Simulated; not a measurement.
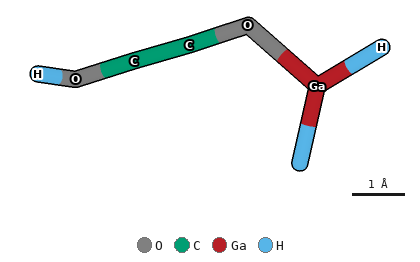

**Figure 1.** The starting structure (stick view, seen at a tilt). Sticks mark near contacts. Bond lengths as drawn: C–C 1.20 Å, C–O 1.30 to 1.32 Å, Ga–H 1.55 Å, Ga–O 1.82 Å and H–O 0.96 Å.

# Molecular dynamics of C$_{2}$H$_{3}$GaO$_{2}$ (part 1 of 3)

- system: C$_{2}$H$_{3}$GaO$_{2}$, SMILES OC#C[O][GaH2]
- method: RKS revPBE/6-31G*

The geometry comes from this level: PBE0-D4/def2-TZVP.

Input file:
```yaml
crystal:
  periodic: [false, false, false]
  atoms:
    - {symbol: O, position_ang: [1.498775, 1.483879, 1.960385]}
    - {symbol: C, position_ang: [0.778477, 0.602957, 1.292846]}
    - {symbol: C, position_ang: [0.213959, -0.220956, 0.631868]}
    - {symbol: O, position_ang: [-0.413358, -1.135358, -0.042240]}
    - {symbol: Ga, position_ang: [-0.899854, -0.905352, -1.780913]}
    - {symbol: H, position_ang: [0.958934, 1.877209, 2.654198]}
    - {symbol: H, position_ang: [-0.532835, 0.474877, -2.392764]}
    - {symbol: H, position_ang: [-1.604087, -2.177245, -2.323380]}
basis:
  gaussian: {orbitals: "6-31G*"}
hamiltonian: {xc: {name: revPBE}}
md: {timestep: 2 fs, n_steps: 50, ensemble: nve, temperature: 300, initial_velocities: maxwell_boltzmann, seed: 688}
```

Machine: 4 threads of Arm Neoverse V2, 23 GiB of memory available, shared host.

Launch command:
```bash
dft run in.yaml --threads 4 --pin off --events-out ev --progress --plain --max-ram 10444MiB
```

Output:
```
Functional definition: revPBE
  name "revPBE"
  cite "Zhang & Yang, Phys. Rev. Lett. 80, 890 (1998) doi:10.1103/PhysRevLett.80.890"
  cite "Perdew, Burke & Ernzerhof, Phys. Rev. Lett. 77, 3865 (1996) doi:10.1103/PhysRevLett.77.3865"
  parameter kappa = 1.245
  parameter beta = 0.06672455060314922
  exchange = pbe_x(kappa = kappa, mu = beta*pi^2/3)
  correlation = pbe_c(beta = beta)
1120 factors; their error is unknown
mean field evaluation 1: about -58571.0414 eV, gradient 6.4e1 eV
mean field evaluation 2: about -58514.7497 eV, gradient 1.5e2 eV
mean field evaluation 4: about -58578.3599 eV, gradient 1.5e1 eV
mean field evaluation 8: about -58578.7189 eV, gradient 1.9e-1 eV
mean field evaluation 16: about -58578.6788 eV, gradient 2.3e-4 eV
mean field -58578.67880004 eV, -2152.7267398470 hartree, gradient 5.3e-5 eV, S^2 0.000000; 0 other end points of the search recorded, 0 dependent functions left out
the calculation of the forces begins
reference -58578.67885983 eV, -2152.7267420440 hartree; 31, 31 occupied and 70, 70 virtual orbitals, 1120 factors
md step     0: t =     0.00 fs  T =   300.0 K  F+E_penalty+E_count = -58578.67880004 eV  E_kin = 0.232668 eV  conserved = -58578.44613205 eV  (28 SCF iters)
these checks for a lower state are left out or cut short: starts, cluster_reference, orbital_swaps, neighbouring_geometries, increment
1120 factors; their error is unknown
mean field -58578.61657100 eV, -2152.7244529717 hartree, gradient 2.1e-5 eV, S^2 0.000000; 0 other end points of the search recorded, 0 dependent functions left out
the calculation of the forces begins
reference -58578.61663092 eV, -2152.7244551739 hartree; 31, 31 occupied and 70, 70 virtual orbitals, 1120 factors
md step     1: t =     2.00 fs  T =   230.4 K  F+E_penalty+E_count = -58578.61657100 eV  E_kin = 0.178666 eV  conserved = -58578.43790536 eV  (31 SCF iters)
[... from here on the SCF iterations and repeated set-up lines of each step are left out, up to the last step ...]
md step     2: t =     4.00 fs  T =   157.2 K  F+E_penalty+E_count = -58578.54667410 eV  E_kin = 0.121954 eV  conserved = -58578.42471966 eV  (30 SCF iters)
md step     3: t =     6.00 fs  T =   246.8 K  F+E_penalty+E_count = -58578.63586422 eV  E_kin = 0.191445 eV  conserved = -58578.44441933 eV  (32 SCF iters)
md step     4: t =     8.00 fs  T =   267.8 K  F+E_penalty+E_count = -58578.64738366 eV  E_kin = 0.207709 eV  conserved = -58578.43967482 eV  (31 SCF iters)
md step     5: t =    10.00 fs  T =   224.3 K  F+E_penalty+E_count = -58578.60508103 eV  E_kin = 0.173946 eV  conserved = -58578.43113493 eV  (29 SCF iters)
md step     6: t =    12.00 fs  T =   264.3 K  F+E_penalty+E_count = -58578.64044551 eV  E_kin = 0.204996 eV  conserved = -58578.43544953 eV  (30 SCF iters)
md step     7: t =    14.00 fs  T =   319.3 K  F+E_penalty+E_count = -58578.69395371 eV  E_kin = 0.247637 eV  conserved = -58578.44631627 eV  (30 SCF iters)
md step     8: t =    16.00 fs  T =   250.0 K  F+E_penalty+E_count = -58578.62455350 eV  E_kin = 0.193895 eV  conserved = -58578.43065899 eV  (31 SCF iters)
md step     9: t =    18.00 fs  T =   220.5 K  F+E_penalty+E_count = -58578.60598140 eV  E_kin = 0.171043 eV  conserved = -58578.43493842 eV  (30 SCF iters)
md step    10: t =    20.00 fs  T =   244.9 K  F+E_penalty+E_count = -58578.62682503 eV  E_kin = 0.189897 eV  conserved = -58578.43692807 eV  (32 SCF iters)
md step    11: t =    22.00 fs  T =   252.5 K  F+E_penalty+E_count = -58578.63697922 eV  E_kin = 0.195812 eV  conserved = -58578.44116746 eV  (32 SCF iters)
md step    12: t =    24.00 fs  T =   200.7 K  F+E_penalty+E_count = -58578.58828774 eV  E_kin = 0.155624 eV  conserved = -58578.43266348 eV  (33 SCF iters)
md step    13: t =    26.00 fs  T =   196.8 K  F+E_penalty+E_count = -58578.58821244 eV  E_kin = 0.152648 eV  conserved = -58578.43556406 eV  (31 SCF iters)
md step    14: t =    28.00 fs  T =   215.9 K  F+E_penalty+E_count = -58578.60793049 eV  E_kin = 0.167458 eV  conserved = -58578.44047278 eV  (32 SCF iters)
md step    15: t =    30.00 fs  T =   179.3 K  F+E_penalty+E_count = -58578.57410677 eV  E_kin = 0.139023 eV  conserved = -58578.43508416 eV  (32 SCF iters)
md step    16: t =    32.00 fs  T =   156.5 K  F+E_penalty+E_count = -58578.55547228 eV  E_kin = 0.121390 eV  conserved = -58578.43408219 eV  (31 SCF iters)
md step    17: t =    34.00 fs  T =   190.5 K  F+E_penalty+E_count = -58578.58235882 eV  E_kin = 0.147746 eV  conserved = -58578.43461282 eV  (30 SCF iters)
md step    18: t =    36.00 fs  T =   219.8 K  F+E_penalty+E_count = -58578.61521696 eV  E_kin = 0.170458 eV  conserved = -58578.44475941 eV  (30 SCF iters)
md step    19: t =    38.00 fs  T =   150.3 K  F+E_penalty+E_count = -58578.54800053 eV  E_kin = 0.116534 eV  conserved = -58578.43146636 eV  (30 SCF iters)
md step    20: t =    40.00 fs  T =   144.4 K  F+E_penalty+E_count = -58578.54660194 eV  E_kin = 0.111979 eV  conserved = -58578.43462261 eV  (30 SCF iters)
md step    21: t =    42.00 fs  T =   185.7 K  F+E_penalty+E_count = -58578.58313170 eV  E_kin = 0.143996 eV  conserved = -58578.43913609 eV  (31 SCF iters)
md step    22: t =    44.00 fs  T =   168.4 K  F+E_penalty+E_count = -58578.57055160 eV  E_kin = 0.130602 eV  conserved = -58578.43994988 eV  (31 SCF iters)
md step    23: t =    46.00 fs  T =   134.3 K  F+E_penalty+E_count = -58578.53035471 eV  E_kin = 0.104141 eV  conserved = -58578.42621376 eV  (31 SCF iters)
md step    24: t =    48.00 fs  T =   237.1 K  F+E_penalty+E_count = -58578.62375842 eV  E_kin = 0.183923 eV  conserved = -58578.43983492 eV  (32 SCF iters)
md step    25: t =    50.00 fs  T =   298.5 K  F+E_penalty+E_count = -58578.67614871 eV  E_kin = 0.231513 eV  conserved = -58578.44463614 eV  (32 SCF iters)
md step    26: t =    52.00 fs  T =   236.5 K  F+E_penalty+E_count = -58578.61901569 eV  E_kin = 0.183457 eV  conserved = -58578.43555840 eV  (31 SCF iters)
md step    27: t =    54.00 fs  T =   202.9 K  F+E_penalty+E_count = -58578.58870508 eV  E_kin = 0.157395 eV  conserved = -58578.43131033 eV  (29 SCF iters)
md step    28: t =    56.00 fs  T =   242.6 K  F+E_penalty+E_count = -58578.63007027 eV  E_kin = 0.188153 eV  conserved = -58578.44191721 eV  (30 SCF iters)
md step    29: t =    58.00 fs  T =   213.0 K  F+E_penalty+E_count = -58578.60524775 eV  E_kin = 0.165169 eV  conserved = -58578.44007868 eV  (32 SCF iters)
md step    30: t =    60.00 fs  T =   144.7 K  F+E_penalty+E_count = -58578.54284711 eV  E_kin = 0.112205 eV  conserved = -58578.43064244 eV  (30 SCF iters)
md step    31: t =    62.00 fs  T =   152.6 K  F+E_penalty+E_count = -58578.55487900 eV  E_kin = 0.118330 eV  conserved = -58578.43654930 eV  (31 SCF iters)
md step    32: t =    64.00 fs  T =   168.7 K  F+E_penalty+E_count = -58578.56897680 eV  E_kin = 0.130851 eV  conserved = -58578.43812572 eV  (32 SCF iters)
md step    33: t =    66.00 fs  T =   152.7 K  F+E_penalty+E_count = -58578.55616879 eV  E_kin = 0.118435 eV  conserved = -58578.43773371 eV  (32 SCF iters)
md step    34: t =    68.00 fs  T =   150.7 K  F+E_penalty+E_count = -58578.54580907 eV  E_kin = 0.116846 eV  conserved = -58578.42896306 eV  (30 SCF iters)
md step    35: t =    70.00 fs  T =   218.6 K  F+E_penalty+E_count = -58578.61259027 eV  E_kin = 0.169500 eV  conserved = -58578.44309074 eV  (31 SCF iters)
md step    36: t =    72.00 fs  T =   221.4 K  F+E_penalty+E_count = -58578.60646929 eV  E_kin = 0.171684 eV  conserved = -58578.43478491 eV  (31 SCF iters)
md step    37: t =    74.00 fs  T =   228.5 K  F+E_penalty+E_count = -58578.61316846 eV  E_kin = 0.177195 eV  conserved = -58578.43597298 eV  (30 SCF iters)
md step    38: t =    76.00 fs  T =   260.1 K  F+E_penalty+E_count = -58578.63704099 eV  E_kin = 0.201756 eV  conserved = -58578.43528464 eV  (30 SCF iters)
md step    39: t =    78.00 fs  T =   262.3 K  F+E_penalty+E_count = -58578.65023816 eV  E_kin = 0.203400 eV  conserved = -58578.44683768 eV  (32 SCF iters)
md step    40: t =    80.00 fs  T =   154.9 K  F+E_penalty+E_count = -58578.54916277 eV  E_kin = 0.120123 eV  conserved = -58578.42903936 eV  (33 SCF iters)
md step    41: t =    82.00 fs  T =   148.0 K  F+E_penalty+E_count = -58578.54705296 eV  E_kin = 0.114808 eV  conserved = -58578.43224449 eV  (29 SCF iters)
md step    42: t =    84.00 fs  T =   217.0 K  F+E_penalty+E_count = -58578.61056178 eV  E_kin = 0.168301 eV  conserved = -58578.44226113 eV  (30 SCF iters)
md step    43: t =    86.00 fs  T =   209.7 K  F+E_penalty+E_count = -58578.60202255 eV  E_kin = 0.162598 eV  conserved = -58578.43942489 eV  (31 SCF iters)
md step    44: t =    88.00 fs  T =   175.2 K  F+E_penalty+E_count = -58578.56691318 eV  E_kin = 0.135894 eV  conserved = -58578.43101926 eV  (30 SCF iters)
md step    45: t =    90.00 fs  T =   215.9 K  F+E_penalty+E_count = -58578.60502397 eV  E_kin = 0.167477 eV  conserved = -58578.43754701 eV  (31 SCF iters)
md step    46: t =    92.00 fs  T =   236.8 K  F+E_penalty+E_count = -58578.62705970 eV  E_kin = 0.183647 eV  conserved = -58578.44341251 eV  (32 SCF iters)
md step    47: t =    94.00 fs  T =   179.1 K  F+E_penalty+E_count = -58578.57144844 eV  E_kin = 0.138933 eV  conserved = -58578.43251588 eV  (32 SCF iters)
md step    48: t =    96.00 fs  T =   162.7 K  F+E_penalty+E_count = -58578.56069141 eV  E_kin = 0.126212 eV  conserved = -58578.43447928 eV  (31 SCF iters)
md step    49: t =    98.00 fs  T =   183.0 K  F+E_penalty+E_count = -58578.57876605 eV  E_kin = 0.141891 eV  conserved = -58578.43687493 eV  (31 SCF iters)
these checks for a lower state are left out or cut short: starts, cluster_reference, orbital_swaps, neighbouring_geometries, increment
1120 factors; their error is unknown
mean field -58578.58160316 eV, -2152.7231679273 hartree, gradient 2.3e-5 eV, S^2 0.000000; 0 other end points of the search recorded, 0 dependent functions left out
the calculation of the forces begins
reference -58578.58166284 eV, -2152.7231701206 hartree; 31, 31 occupied and 70, 70 virtual orbitals, 1120 factors
1120 factors; their error is unknown
mean field evaluation 416: about -58578.6194 eV, gradient 7.2e-1 eV
mean field -58578.58160316 eV, -2152.7231679273 hartree, gradient 2.3e-5 eV, S^2 0.000000; 1 other end points of the search recorded, 0 dependent functions left out
the calculation of the forces begins
reference -58578.58166284 eV, -2152.7231701206 hartree; 31, 31 occupied and 70, 70 virtual orbitals, 1120 factors
md step    50: t =   100.00 fs  T =   181.3 K  F+E_penalty+E_count = -58578.58160316 eV  E_kin = 0.140592 eV  conserved = -58578.44101076 eV  (30 SCF iters)
```

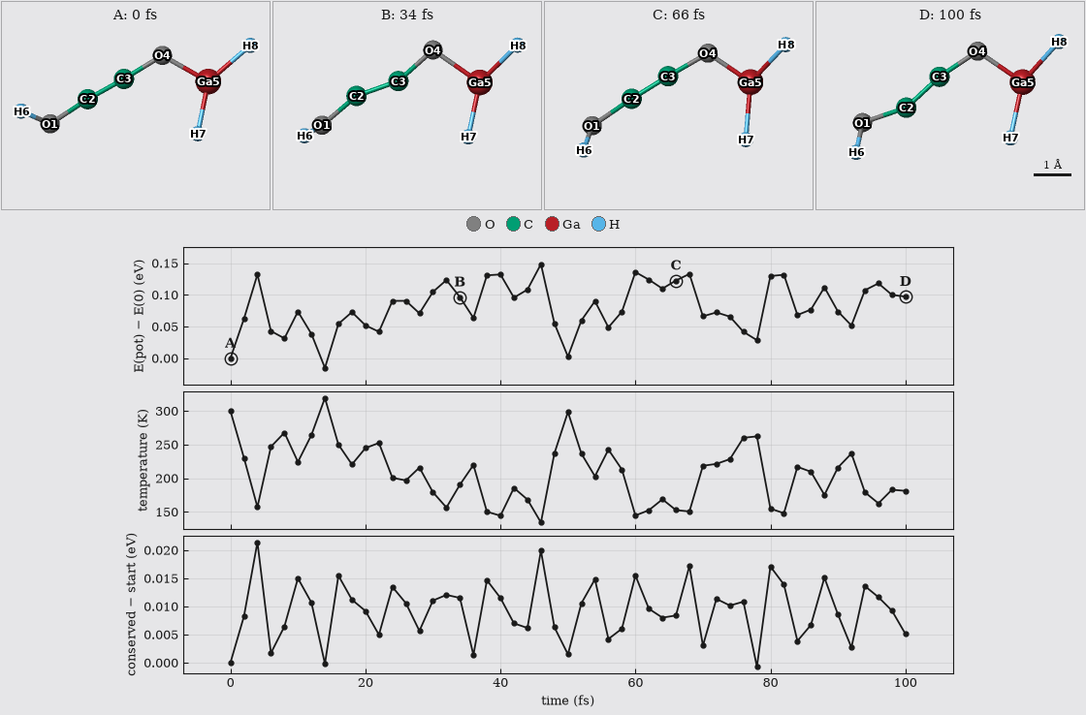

**Figure 2.** Frames of the molecular dynamics (ball-and-stick, seen at a tilt) above the curves, on which the letters mark them. The trajectory kept here has 51 frames over 100 fs. The temperature starts at 300 K, ranges from 134 to 319 K and averages 201 K over the second half. The potential energy ends 0.097 eV above its first value. The conserved quantity stays within 0.022 eV. After an unweighted best fit of the last frame on the first, the root-mean-square displacement is 0.36 Å, and H6 has moved furthest (0.71 Å).

```
Total energy: -58578.58166284 eV, -2152.7231701206 hartree
Atom 0 at     1.428949     1.470401     2.077325 Å, force    -0.654641    -0.779560    -1.210595 eV/Å
Atom 1 at     0.798181     0.721711     1.095418 Å, force    -0.654647    -1.780435     0.207958 eV/Å
Atom 2 at     0.244365    -0.334677     0.666305 Å, force     0.887051     1.707681     0.774026 eV/Å
Atom 3 at    -0.394277    -1.285889    -0.001711 Å, force     0.308895     0.723927    -0.072051 eV/Å
Atom 4 at    -0.902507    -0.878317    -1.777734 Å, force    -0.062683    -0.034186     0.118778 eV/Å
Atom 5 at     1.416901     2.368889     1.697356 Å, force     0.158524     0.347327     0.163911 eV/Å
Atom 6 at    -0.344919     0.533272    -2.285293 Å, force    -0.152795    -0.391834     0.075681 eV/Å
Atom 7 at    -1.858104    -2.054093    -2.251111 Å, force     0.170296     0.207079    -0.057708 eV/Å
Dipole moment:    -0.173693     0.299386    -0.618701 e Å
```

Trajectory as extended XYZ (Å, eV, eV/Å), 51 frames, from step=0 to step=50:
```
8
Properties=species:S:1:pos:R:3:forces:R:3 step=0 time_fs=0.0 energy=-58578.67880 temperature=300.0
O     1.4988    1.4839    1.9604    1.0749   0.3359  -0.1056
C     0.7785    0.6030    1.2928    0.6135   1.0673   0.9777
C     0.2140   -0.2210    0.6319   -0.5558  -0.7909  -0.8417
O    -0.4134   -1.1354   -0.0422   -0.4151  -1.0410   0.1398
Ga   -0.8999   -0.9054   -1.7809   -0.1808   0.0815  -0.5861
H     0.9589    1.8772    2.6542   -0.4931   0.3332   0.6131
H    -0.5328    0.4749   -2.3928    0.0698   0.2405  -0.1124
H    -1.6041   -2.1772   -2.3234   -0.1133  -0.2266  -0.0847
8
Properties=species:S:1:pos:R:3:forces:R:3 step=1 time_fs=2.0 energy=-58578.61657 temperature=230.4
O     1.4909    1.4765    1.9483    1.0895   2.1104   1.8350
C     0.7849    0.6095    1.3104   -1.7062  -2.1786  -1.6158
C     0.2185   -0.2316    0.6198    1.0782   1.6217   1.0947
O    -0.4153   -1.1348   -0.0458   -0.6148  -1.4226   0.0417
Ga   -0.8991   -0.9036   -1.7779   -0.2668  -0.1598  -0.6101
H     0.9216    1.9253    2.6334    0.4227  -0.2394  -0.3935
H    -0.5197    0.4450   -2.3888    0.1713   0.5978  -0.2518
H    -1.6062   -2.1593   -2.3333   -0.1739  -0.3296  -0.1003
8
Properties=species:S:1:pos:R:3:forces:R:3 step=2 time_fs=4.0 energy=-58578.54667 temperature=157.2
O     1.4856    1.4742    1.9406    1.3249   2.8959   2.4615
C     0.7859    0.6090    1.3227   -2.6638  -3.5535  -2.7018
C     0.2265   -0.2371    0.6112    1.5259   2.3439   1.6893
O    -0.4188   -1.1377   -0.0493   -0.5579  -1.4227   0.2117
Ga   -0.8985   -0.9019   -1.7751   -0.3319  -0.2258  -0.8029
H     0.9004    1.9642    2.5976    0.6686  -0.3888  -0.5635
H    -0.5000    0.4381   -2.3945    0.1722   0.5979  -0.2440
H    -1.6150   -2.1541   -2.3472   -0.1378  -0.2469  -0.0504
8
Properties=species:S:1:pos:R:3:forces:R:3 step=3 time_fs=6.0 energy=-58578.63586 temperature=246.8
O     1.4835    1.4789    1.9388    1.6217   1.8448   1.3541
C     0.7783    0.5971    1.3263   -1.6391  -2.1200  -1.5788
C     0.2394   -0.2350    0.6080    0.4838   0.9038   0.5379
O    -0.4236   -1.1441   -0.0523   -0.1536  -0.9361   0.6768
Ga   -0.8981   -0.9004   -1.7729   -0.3231  -0.0665  -1.1204
H     0.9049    1.9882    2.5401   -0.0129   0.1619   0.1727
H    -0.4737    0.4540   -2.4095    0.0585   0.2505  -0.0854
H    -1.6290   -2.1583   -2.3629   -0.0354  -0.0383   0.0432
```

Timing: the run behind this (8 atoms in its input) took 48 s on 4 threads of Arm Neoverse V2. The machine was shared, so the time is rough. The program was a development build.
